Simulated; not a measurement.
# AlN (P6_3mc): Si_Al, q = +1

Aim: the structure, spin and electronic states of Si_Al in AlN (P6_3mc) with charge +1. The model is a cell of 72 host atoms with 1 Al taken out and 1 Si put in.

Calculated with an electronic-structure code; plane-wave PAW DFT, r2SCAN; relaxation and single points of a defect supercell at fixed charge in a uniform background.

## 1. Starting point

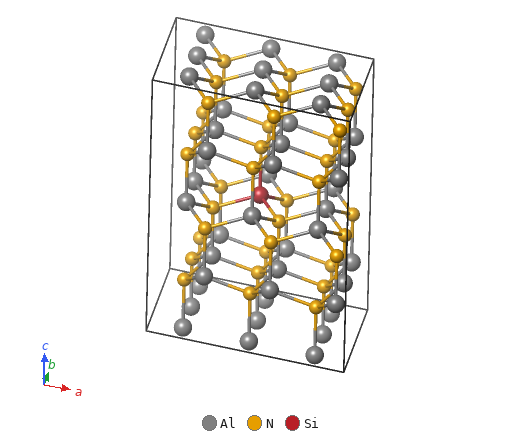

The cell as given, slightly off an axis (aluminium grey, nitrogen orange, silicon red). Some periodic images of atoms are drawn too.

The cell holds 72 atoms: 35 Al, 36 N and 1 Si. Its edges and angles: a = 9.320 Å, b = 9.320 Å, c = 9.956 Å, α = 90.0°, β = 90.0°, γ = 120.0°. It derives from AlN (space group P6_3mc). Nearest the centre at fractional (0.444, 0.556, 0.500): Si34 at 0.00 Å, N11 at 1.89 Å, N43 at 1.89 Å, N35 at 1.89 Å, N40 at 1.90 Å, Al9 at 3.07 Å, Al13 at 3.07 Å, Al41 at 3.07 Å. The cell carries charge +1.

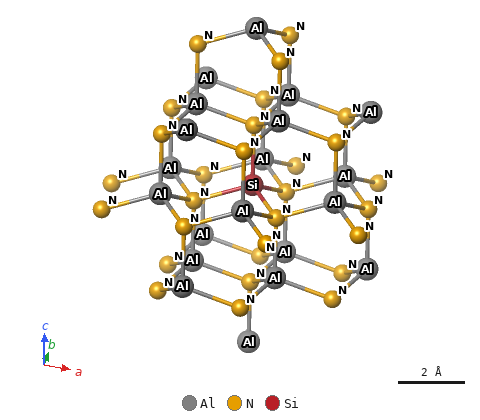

The atoms within 5 Å of the centre.

Structure file:

```xyz
72
Lattice="9.3196 0.0000 0.0000 -4.6598 8.0710 0.0000 0.0000 0.0000 9.9565" Properties=species:S:1:pos:R:3 pbc="T T T"
Al    1.5533    0.8968    2.4852
Al    0.0000    1.7936    4.9743
N     1.5533    0.8968    4.3848
N     0.0000    1.7936    1.8957
Al    1.5533    0.8968    7.4634
Al    0.0000    1.7936    9.9525
N     1.5533    0.8968    9.3631
N     0.0000    1.7936    6.8739
Al    0.0000    3.5871    2.4852
Al   -1.5533    4.4839    4.9743
N     0.0000    3.5871    4.3848
N    -1.5533    4.4839    1.8957
Al    0.0000    3.5871    7.4634
Al   -1.5533    4.4839    9.9525
N     0.0000    3.5871    9.3631
N    -1.5533    4.4839    6.8739
Al   -1.5533    6.2774    2.4852
Al   -3.1065    7.1742    4.9743
N    -1.5533    6.2774    4.3848
N    -3.1065    7.1742    1.8957
Al   -1.5533    6.2774    7.4634
Al   -3.1065    7.1742    9.9525
N    -1.5533    6.2774    9.3631
N    -3.1065    7.1742    6.8739
Al    4.6598    0.8968    2.4852
Al    3.1065    1.7936    4.9743
N     4.6598    0.8968    4.3848
N     3.1065    1.7936    1.8957
Al    4.6598    0.8968    7.4634
Al    3.1065    1.7936    9.9525
N     4.6598    0.8968    9.3631
N     3.1065    1.7936    6.8739
Al    3.1065    3.5871    2.4852
Si    1.5533    4.4839    4.9743
N     3.1065    3.5871    4.3848
N     1.5533    4.4839    1.8957
Al    3.1065    3.5871    7.4634
Al    1.5533    4.4839    9.9525
N     3.1065    3.5871    9.3631
N     1.5533    4.4839    6.8739
Al    1.5533    6.2774    2.4852
Al    0.0000    7.1742    4.9743
N     1.5533    6.2774    4.3848
N     0.0000    7.1742    1.8957
Al    1.5533    6.2774    7.4634
Al    0.0000    7.1742    9.9525
N     1.5533    6.2774    9.3631
N     0.0000    7.1742    6.8739
Al    7.7663    0.8968    2.4852
Al    6.2130    1.7936    4.9743
N     7.7663    0.8968    4.3848
N     6.2130    1.7936    1.8957
Al    7.7663    0.8968    7.4634
Al    6.2130    1.7936    9.9525
N     7.7663    0.8968    9.3631
N     6.2130    1.7936    6.8739
Al    6.2130    3.5871    2.4852
Al    4.6598    4.4839    4.9743
N     6.2130    3.5871    4.3848
N     4.6598    4.4839    1.8957
Al    6.2130    3.5871    7.4634
Al    4.6598    4.4839    9.9525
N     6.2130    3.5871    9.3631
N     4.6598    4.4839    6.8739
Al    4.6598    6.2774    2.4852
Al    3.1065    7.1742    4.9743
N     4.6598    6.2774    4.3848
N     3.1065    7.1742    1.8957
Al    4.6598    6.2774    7.4634
Al    3.1065    7.1742    9.9525
N     4.6598    6.2774    9.3631
N     3.1065    7.1742    6.8739
```

Screening for the image-charge correction: ε∞ = (4.49, 4.49, 4.72), ε0 = (8.15, 8.15, 9.65), computed on the host (DFPT, PBEsol, on the r2SCAN cell), and a cell off the functional's own equilibrium shifts the ionic part.

The cell's shortest repeat is 9.3 Å.

## 2. Geometry, r2SCAN

Each atom starts 0.05 Å or so off its site in a random direction: a symmetric start keeps its symmetry, and would miss off-centre moves and Jahn–Teller distortions. Forces are taken at one point at (¼, ¼, ¼). The cell holds 1 electron fewer than the neutral one, with a uniform background that keeps it neutral on the whole.

File qp1.relax/input.yaml:

```yaml
crystal:
  lattice:
    - [9.31956554, 9.0e-08, 0.0]
    - [-4.65978284, 8.07098046, 0.0]
    - [0.0, 0.0, 9.95647772]
  atoms:
    - { symbol: Al, position: [0.22222222, 0.11111111, 0.24960167] }
    - { symbol: Al, position: [0.11111111, 0.22222222, 0.49960167] }
    - { symbol: "N", position: [0.22222222, 0.11111111, 0.44039833] }
    - { symbol: "N", position: [0.11111111, 0.22222222, 0.19039833] }
    - { symbol: Al, position: [0.22222222, 0.11111111, 0.74960167] }
    - { symbol: Al, position: [0.11111111, 0.22222222, 0.99960167] }
    - { symbol: "N", position: [0.22222222, 0.11111111, 0.94039833] }
    - { symbol: "N", position: [0.11111111, 0.22222222, 0.69039833] }
    - { symbol: Al, position: [0.22222222, 0.44444444, 0.24960167] }
    - { symbol: Al, position: [0.11111111, 0.55555556, 0.49960167] }
    - { symbol: "N", position: [0.22222222, 0.44444444, 0.44039833] }
    - { symbol: "N", position: [0.11111111, 0.55555556, 0.19039833] }
    - { symbol: Al, position: [0.22222222, 0.44444444, 0.74960167] }
    - { symbol: Al, position: [0.11111111, 0.55555556, 0.99960167] }
    - { symbol: "N", position: [0.22222222, 0.44444444, 0.94039833] }
    - { symbol: "N", position: [0.11111111, 0.55555556, 0.69039833] }
    - { symbol: Al, position: [0.22222222, 0.77777778, 0.24960167] }
    - { symbol: Al, position: [0.11111111, 0.88888889, 0.49960167] }
    - { symbol: "N", position: [0.22222222, 0.77777778, 0.44039833] }
    - { symbol: "N", position: [0.11111111, 0.88888889, 0.19039833] }
    - { symbol: Al, position: [0.22222222, 0.77777778, 0.74960167] }
    - { symbol: Al, position: [0.11111111, 0.88888889, 0.99960167] }
    - { symbol: "N", position: [0.22222222, 0.77777778, 0.94039833] }
    - { symbol: "N", position: [0.11111111, 0.88888889, 0.69039833] }
    - { symbol: Al, position: [0.55555556, 0.11111111, 0.24960167] }
    - { symbol: Al, position: [0.44444444, 0.22222222, 0.49960167] }
    - { symbol: "N", position: [0.55555556, 0.11111111, 0.44039833] }
    - { symbol: "N", position: [0.44444444, 0.22222222, 0.19039833] }
    - { symbol: Al, position: [0.55555556, 0.11111111, 0.74960167] }
    - { symbol: Al, position: [0.44444444, 0.22222222, 0.99960167] }
    - { symbol: "N", position: [0.55555556, 0.11111111, 0.94039833] }
    - { symbol: "N", position: [0.44444444, 0.22222222, 0.69039833] }
    - { symbol: Al, position: [0.55555556, 0.44444444, 0.24960167] }
    - { symbol: Si, position: [0.44444444, 0.55555556, 0.49960167] }
    - { symbol: "N", position: [0.55555556, 0.44444444, 0.44039833] }
    - { symbol: "N", position: [0.44444444, 0.55555556, 0.19039833] }
    - { symbol: Al, position: [0.55555556, 0.44444444, 0.74960167] }
    - { symbol: Al, position: [0.44444444, 0.55555556, 0.99960167] }
    - { symbol: "N", position: [0.55555556, 0.44444444, 0.94039833] }
    - { symbol: "N", position: [0.44444444, 0.55555556, 0.69039833] }
    - { symbol: Al, position: [0.55555556, 0.77777778, 0.24960167] }
    - { symbol: Al, position: [0.44444444, 0.88888889, 0.49960167] }
    - { symbol: "N", position: [0.55555556, 0.77777778, 0.44039833] }
    - { symbol: "N", position: [0.44444444, 0.88888889, 0.19039833] }
    - { symbol: Al, position: [0.55555556, 0.77777778, 0.74960167] }
    - { symbol: Al, position: [0.44444444, 0.88888889, 0.99960167] }
    - { symbol: "N", position: [0.55555556, 0.77777778, 0.94039833] }
    - { symbol: "N", position: [0.44444444, 0.88888889, 0.69039833] }
    - { symbol: Al, position: [0.88888889, 0.11111111, 0.24960167] }
    - { symbol: Al, position: [0.77777778, 0.22222222, 0.49960167] }
    - { symbol: "N", position: [0.88888889, 0.11111111, 0.44039833] }
    - { symbol: "N", position: [0.77777778, 0.22222222, 0.19039833] }
    - { symbol: Al, position: [0.88888889, 0.11111111, 0.74960167] }
    - { symbol: Al, position: [0.77777778, 0.22222222, 0.99960167] }
    - { symbol: "N", position: [0.88888889, 0.11111111, 0.94039833] }
    - { symbol: "N", position: [0.77777778, 0.22222222, 0.69039833] }
    - { symbol: Al, position: [0.88888889, 0.44444444, 0.24960167] }
    - { symbol: Al, position: [0.77777778, 0.55555556, 0.49960167] }
    - { symbol: "N", position: [0.88888889, 0.44444444, 0.44039833] }
    - { symbol: "N", position: [0.77777778, 0.55555556, 0.19039833] }
    - { symbol: Al, position: [0.88888889, 0.44444444, 0.74960167] }
    - { symbol: Al, position: [0.77777778, 0.55555556, 0.99960167] }
    - { symbol: "N", position: [0.88888889, 0.44444444, 0.94039833] }
    - { symbol: "N", position: [0.77777778, 0.55555556, 0.69039833] }
    - { symbol: Al, position: [0.88888889, 0.77777778, 0.24960167] }
    - { symbol: Al, position: [0.77777778, 0.88888889, 0.49960167] }
    - { symbol: "N", position: [0.88888889, 0.77777778, 0.44039833] }
    - { symbol: "N", position: [0.77777778, 0.88888889, 0.19039833] }
    - { symbol: Al, position: [0.88888889, 0.77777778, 0.74960167] }
    - { symbol: Al, position: [0.77777778, 0.88888889, 0.99960167] }
    - { symbol: "N", position: [0.88888889, 0.77777778, 0.94039833] }
    - { symbol: "N", position: [0.77777778, 0.88888889, 0.69039833] }
  host:
    repeats: [3, 3, 2]
    atoms:
      - { symbol: Al, position: [0.66666667, 0.33333333, 0.49920333] }
      - { symbol: Al, position: [0.33333333, 0.66666667, 0.99920333] }
      - { symbol: "N", position: [0.66666667, 0.33333333, 0.88079667] }
      - { symbol: "N", position: [0.33333333, 0.66666667, 0.38079667] }
total_charge: 1
basis:
  ecutwfc: 500
  xc_grid: 2
hamiltonian:
  xc: r2scan
  pseudopotentials: { kind: paw, paw: { folder: soft_1 } }
kpoints:
  mp_grid: { grid: [1, 1, 1], shift: [0.25, 0.25, 0.25] }
scf:
  occupations: { method: fixed }
  max_iter: 60
output:
  forces: true
  charged_corrections:
    epsilon: [4.49, 4.49, 4.72]
    static_epsilon: [8.15, 8.15, 9.65]
    defect_position: [0.444444, 0.555556, 0.499602]
relax:
  f_tol: 0.02
  max_steps: 80
  random_displacement: { amplitude: 0.05, seed: 8631 }
checkpoint:
  write: "../qp1.relax.run"
  compress: false
  write_wavefunctions: true
  write_every: 100000
```

The run is started by

```
$ dft run input.yaml --threads 4 --pin off --max-ram 7536MiB --backend cpu --events-out ev --progress --plain --runs-dir out
```

Numbers of over 12 decimals in the logs are rounded to 6 here.

What it wrote:

```text
[... repeated set-up lines and file paths are left out, and long positions are rounded to six places ...]
Engine: dft, aarch64-unknown-linux-gnu
Pseudopotentials: kind: paw
Pseudopotential: Al, paw, valence charge 3, recommended cutoff 500 eV (meta_gga), soft_1/Al.paw
Pseudopotential: N, paw, valence charge 5, recommended cutoff 500 eV (meta_gga), soft_1/N.paw
Pseudopotential: Si, paw, valence charge 4, recommended cutoff 500 eV (meta_gga), soft_1/Si.paw
Functional definition: r2SCAN
  parameter k0 = 0.174
  parameter k1 = 0.065
  parameter a1 = 4.9479
  exchange = r2scan_x(k0 = k0, k1 = k1, a1 = a1)
  correlation = r2scan_c
Crystal: 72 atoms, lattice volume = 748.907 Å³
Basis set: ecut = 500 eV, 18913 PW (Γ), exchange–correlation on 144×144×150 points (8 copies of the dense FFT grid, shifted against one another)
Bands: 216, of which v1, the nominal top of the filled ones, is band 144 counted from 1 (143 counted from 0)
Symmetry: 1 space group operations
k-points: 1
Non-local potential: Al, projectors of the file, l = 0: 2, l = 1: 2, l = 2: 1
Non-local potential: N, projectors of the file, l = 0: 2, l = 1: 2, l = 2: 1
Non-local potential: Si, projectors of the file, l = 0: 2, l = 1: 2, l = 2: 1
PAW form: soft (Blöchl's): semilocal exchange-correlation on the pseudo side does not see the compensation charge
PAW frozen core: Al, regenerated for the run's functional (the file was generated under x = pbe(κ = 0.804, μ = 0.219515), c = pbe(β = 0.066725))
PAW frozen core: N, regenerated for the run's functional (the file was generated under x = pbe(κ = 0.804, μ = 0.219515), c = pbe(β = 0.066725))
PAW frozen core: Si, regenerated for the run's functional (the file was generated under x = pbe(κ = 0.804, μ = 0.219515), c = pbe(β = 0.066725))
PAW one-centre angular grid: Al, 302 points (default); XC on 160 Gauss nodes
PAW one-centre angular grid: N, 302 points (default); XC on 160 Gauss nodes
PAW one-centre angular grid: Si, 302 points (default); XC on 160 Gauss nodes
Initial density: superposition of atomic densities (chi_scale 0.1, normalization cell, long waves kept (reshape's long-wave potential 0.03 eV rms))
Initial wavefunctions: pseudopotential atomic-orbital guess
Functional: x = r2scan, c = r2scan; τ floored in thin density (d = 2e-4 eV/Å³)
SCF iter   1: F=—  HF=-33571.409645 eV  |F-HF|=—  |Δ(HF+E_count)|=         —  Δρ=1.39e-1  dr2=1.79e2  dr2_τ=2.00e1  ethr=3.10e-3  ⟨swp⟩=6.0  Hψ=743  notcnv=0  defer=66
preconditioner: auto → Resta (q_TF=auto, 2.327 Å⁻¹)  ε∞=3.3  [insulator: Δε(μ)=6.811 eV  Ē_g=15.300 eV  n_scr=156 (ndim 8)  ℏωp=23.0 eV  f_vac=0.000  ε∞_Penn≈3.3]
SCF iter   2: F=—  HF=-33526.726726 eV  |F-HF|=—  |Δ(HF+E_count)|=    4.47e1  Δρ=4.75e-2  dr2=1.15e1  dr2_τ=4.03e0  ethr=3.10e-3  ⟨swp⟩=4.0  Hψ=486  notcnv=0  defer=67
SCF iter   3: F=—  HF=-33530.658258 eV  |F-HF|=—  |Δ(HF+E_count)|=    3.93e0  Δρ=2.45e-2  dr2=2.93e0  dr2_τ=1.54e-1  ethr=3.10e-3  ⟨swp⟩=3.0  Hψ=318  notcnv=0  defer=68
SCF iter   4: F=—  HF=-33530.961468 eV  |F-HF|=—  |Δ(HF+E_count)|=   3.03e-1  Δρ=2.58e-3  dr2=4.12e-2  dr2_τ=5.08e-3  ethr=1.02e-3  ⟨swp⟩=3.0  Hψ=296  notcnv=0  defer=69
SCF iter   5: F=—  HF=-33530.958558 eV  |F-HF|=—  |Δ(HF+E_count)|=   2.91e-3  Δρ=9.53e-4  dr2=6.30e-3  dr2_τ=1.10e-3  ethr=1.43e-5  ⟨swp⟩=3.0  Hψ=338  notcnv=0  defer=70
SCF iter   6: F=—  HF=-33530.957170 eV  |F-HF|=—  |Δ(HF+E_count)|=   1.39e-3  Δρ=2.23e-4  dr2=4.18e-4  dr2_τ=2.72e-5  ethr=2.19e-6  ⟨swp⟩=2.0  Hψ=293  notcnv=0  defer=70
SCF iter   7: F=—  HF=-33530.957237 eV  |F-HF|=—  |Δ(HF+E_count)|=   6.63e-5  Δρ=4.34e-5  dr2=1.05e-5  dr2_τ=1.27e-6  ethr=1.45e-7  ⟨swp⟩=2.0  Hψ=292  notcnv=0  defer=70
SCF iter   8: F=-33530.957236 eV  HF=-33530.957239 eV  |F-HF|=3.12e-6  |Δ(HF+E_count)|=   2.86e-6  Δρ=2.44e-5  dr2=4.15e-6  dr2_τ=6.67e-7  ethr=3.47e-9  ⟨swp⟩=4.0  Hψ=541  notcnv=0
SCF 1 converged in 8 iterations: F = -33530.957236 eV  dr2 = 4.15e-6
  greatest PAW one-centre occupation: 0.803 electrons in one spin orbital (limit 2), on the N atom at site 55 (counted from 0), in its partial waves of l = 0
relax step   1: F+E_penalty+E_count = -33530.95723635 eV  Δ(F+E_penalty+E_count) = +0.000e0 eV  max|allowed force component| = 3.202e0 eV/Å  Δτ_max = 0.0000 Å  (8 SCF iters, dr2 threshold 1.00e-5 eV, accepted)
[...]
relax step   2: F+E_penalty+E_count = -33532.94647584 eV  Δ(F+E_penalty+E_count) = -1.989e0 eV  max|allowed force component| = 1.826e0 eV/Å  Δτ_max = 0.0741 Å  (6 SCF iters, dr2 threshold 1.00e-4 eV, accepted)
relax step   3: F+E_penalty+E_count = -33533.76744087 eV  Δ(F+E_penalty+E_count) = -8.210e-1 eV  max|allowed force component| = 2.706e-1 eV/Å  Δτ_max = 0.0885 Å  (6 SCF iters, dr2 threshold 1.00e-4 eV, accepted)
relax step   4: F+E_penalty+E_count = -33533.77594659 eV  Δ(F+E_penalty+E_count) = -8.506e-3 eV  max|allowed force component| = 3.411e-2 eV/Å  Δτ_max = 0.0128 Å  (5 SCF iters, dr2 threshold 4.58e-6 eV, accepted)
[...]
relax step   5: F+E_penalty+E_count = -33533.77671202 eV  Δ(F+E_penalty+E_count) = -7.654e-4 eV  max|allowed force component| = 6.678e-3 eV/Å  Δτ_max = 0.0033 Å  (5 SCF iters, accepted)
NSCF: frozen V_eff on 1 k-points
the band table was solved once a step of the walk had ended and its energy, with any forces and stress, was formed, with the checks that follow a solve (1218 applications of the Hamiltonian). They found nothing against the state; [...]
iter 1 solved again at ethr=3.05e-11 eV; its pass at ethr=3.10e-3 eV (dr2=8.79e-8 eV) is discarded
SCF iter   1: F=—  HF=-33533.776712 eV  |F-HF|=—  |Δ(HF+E_count)|=         —  Δρ=3.46e-6  dr2=8.80e-8  dr2_τ=1.07e-8  ethr=3.05e-11  ⟨swp⟩=1.0  Hψ=602  notcnv=0
SCF iter   2: F=-33533.776712 eV  HF=-33533.776712 eV  |F-HF|=6.36e-9  |Δ(HF+E_count)|=   4.95e-9  Δρ=1.74e-6  dr2=2.16e-8  dr2_τ=1.37e-9  ethr=3.05e-11  ⟨swp⟩=3.0  Hψ=507  notcnv=0
SCF 6 converged in 2 iterations: F = -33533.776712 eV  dr2 = 2.16e-8
NSCF: frozen V_eff on 1 k-points
the band table was solved once a step of the walk had ended and its energy, with any forces and stress, was formed, with the checks that follow a solve (793 applications of the Hamiltonian). They found nothing against the state; [...]
SCF converged after 2 iterations
Free energy (F): -33533.776712 eV
Harris-Foulkes:  -33533.776712 eV  (|F-HF|=6.36e-9)
Internal energy: -33533.776712 eV  (E = F + TS)
E sigma→0 (E₀):  -33533.776712 eV
Fermi energy:    6.710801 eV
--- Per-component energies (eV) ---
  E_band       = 405.457446
  E_kinetic    = 5679.068470
  E_local      = -7611.856968  (includes V_loc(G=0)·N_el)
  E_nonlocal   = 1576.796459
  E_hartree    = 2832.928377
  E_xc         = -3474.034960
  E_vxc        = -4249.607298  (∫ρ·V_xc dr)
  E_paw        = -21820.228290  (= ΣΔE_a)
  E_vpaw       = -881.454924  (= ΣTr[D̂ρ^β])
  E_aug_tail   = 0.000442  (compensation charges beyond the density's cutoff)
  E_vtau       = 226.654314  (kinetic-family band-sum trace: ∫τ·v_τ [+ j·A + Jᵃ·Aᵃ] dr)
  E_ewald      = -10713.205693
  E_core_change = -3.244549  (= ΣΔE_core)
  E_smearing   = -0.000000  (= −TS)
  E_closure    = -0.000000  (closes the sum)
  E_deformation_potential = 17.244531  (in the stress; not in F)
  Σ components = -33533.776712   (vs F -33533.776712, Δ=0.00e0)
--- Forces (eV/Å), atoms counted from 1 ---
  atom   1  Al     0.00037310     0.00158782    -0.00015109
  atom   2  Al    -0.00243079     0.00263531    -0.00116430
  [... 6 atoms left out ...]
  atom   9  Al     0.00190324    -0.00036248     0.00177252
  [... 1 atom left out ...]
  atom  11  N     -0.00032418    -0.00385440    -0.00501491
  [... 1 atom left out ...]
  atom  13  Al     0.00071339    -0.00265162    -0.00355492
  [... 20 atoms left out ...]
  atom  34  Si     0.00115146     0.00048396     0.00474119
  atom  35  N      0.00150561    -0.00160516    -0.00585686
  [... 1 atom left out ...]
  atom  37  Al     0.00411075    -0.00278051    -0.00257648
  [... 2 atoms left out ...]
  atom  40  N     -0.00306073     0.00299675    -0.00143283
  atom  41  Al     0.00059099     0.00056972     0.00062677
  [... 1 atom left out ...]
  atom  43  N     -0.00068112     0.00065701    -0.00417261
  [... 1 atom left out ...]
  atom  45  Al    -0.00021270    -0.00071810    -0.00171934
  [... 27 atoms left out ...]
  max |Σ_I F_I| component: 2.96e-2 eV/Å
--- Charged-cell corrections in eV (Makov–Payne, q = +1.000 e, ε = [8.150, 8.150, 9.650]) ---
  F (periodic)     = -33533.776712  (uncorrected; the corrections below are reported, never added to it)
  E_corr1          = +0.262777  (monopole, q²α_M/2ε̄L, of the cell on which ε is isotropic)
  F Makov-Payne    = -33533.513935  (F + E_corr1; no measured alignment; for a localised charge, not one spread in a band: unchecked)
  no potential alignment in this run, which stands beside a crystal: run the host's input off dft write-host-input, and read the two finished runs by dft place-levels (neither reads a slab, a wire or a sheet, whose cell leaves a vacuum)
--- Band table (eV) ---
  k-point 0: bands = ["-9.3081", "-8.5767", "-8.3737", "-8.3269", [... 208 left out ...] "17.7576", "17.7631", "17.8223", "17.8412"]
--- Relaxed structure (5 steps of the walk, 5 accepted, 0 SCFs on fresh bases) ---
  F+E_penalty+E_count = -33533.77671202 eV   max|allowed force component| = 6.678e-3 eV/Å
  atoms:
    - { symbol: Al, position: [0.222456, 0.110984, 0.249278] }
    - { symbol: Al, position: [0.111846, 0.220668, 0.500504] }
    [... 6 atoms left out ...]
    - { symbol: Al, position: [0.224209, 0.445376, 0.247986] }
    [... 1 atom left out ...]
    - { symbol: N, position: [0.235536, 0.451432, 0.443543] }
    [... 1 atom left out ...]
    - { symbol: Al, position: [0.220434, 0.443467, 0.748867] }
    [... 20 atoms left out ...]
    - { symbol: Si, position: [0.444791, 0.555732, 0.500687] }
    - { symbol: N, position: [0.549279, 0.451265, 0.443567] }
    [... 1 atom left out ...]
    - { symbol: Al, position: [0.556997, 0.443542, 0.748855] }
    [... 2 atoms left out ...]
    - { symbol: N, position: [0.444984, 0.555528, 0.679518] }
    - { symbol: Al, position: [0.555142, 0.776301, 0.247989] }
    [... 1 atom left out ...]
    - { symbol: N, position: [0.549113, 0.764994, 0.443545] }
    [... 1 atom left out ...]
    - { symbol: Al, position: [0.557066, 0.780093, 0.748865] }
    [... 27 atoms left out ...]
```

Elapsed: 80 s, on 4 threads of Arm Neoverse V1, shared host; peak memory 1.6 GiB; 5.1 min of CPU time.

[end of part 1 of 2]

[Logs are printed without paths, hosts, clocks, repeated set-up lines and the standing remarks that a program may print on its own settings, such as how far it seeks lower states.]

[Hosts, paths, dates, database ids (printed as entryN), source tags and the programs' standing remarks are cut or masked in the printed files.]

[A defect's name tells the site on which it was built; relaxed atoms can leave that site.]

[For some hosts the program warned that the k-mesh of the response run may be too coarse for force constants and the static dielectric constant; such warnings are not shown here.]
